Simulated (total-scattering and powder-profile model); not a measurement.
# Distances between atoms in SiC: the function G(r)

Moissanite (SiC), hexagonal, space group P6₃mc (No. 186), with a = 3.076 Å and c = 5.048 Å. G(r) = 4πr(ρ(r) − ρ₀) was simulated for X-rays from the atoms' positions and thermal motion, cut at Q = 25 Å⁻¹ as a measurement would be.

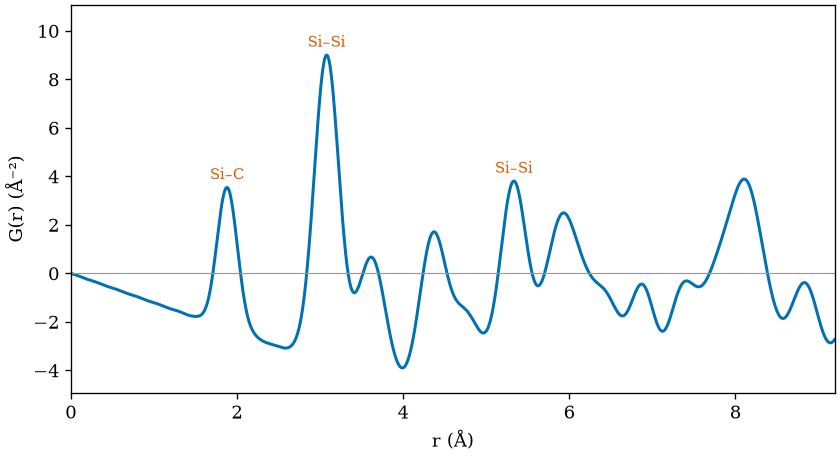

Si–C pairs make the first peak, at 1.88 Å. In the structure Si has four C neighbours at 1.87 to 1.94 Å. Next come C–C pairs at 3.08 Å, Si–Si pairs at 3.08 Å and Si–C pairs at 3.10 Å. Below the first distance there are no pairs, so G(r) falls along −4πρ₀r, here with ρ₀ = 0.097 atoms/Å³. With X-rays a pair counts by the product of its electrons: Si–Si weighs 5.4 times as much as C–C.

| pair | distance (Å) | neighbours per first atom |
| --- | --- | --- |
| Si–C | 1.87 to 1.94 | 4 |
| C–C | 3.08 | 12 |
| Si–Si | 3.08 | 12 |
| Si–C | 3.10 | 1 |
| Si–C | 3.60 to 3.64 | 9 |
| C–C | 4.36 | 6 |
| Si–Si | 4.36 | 6 |
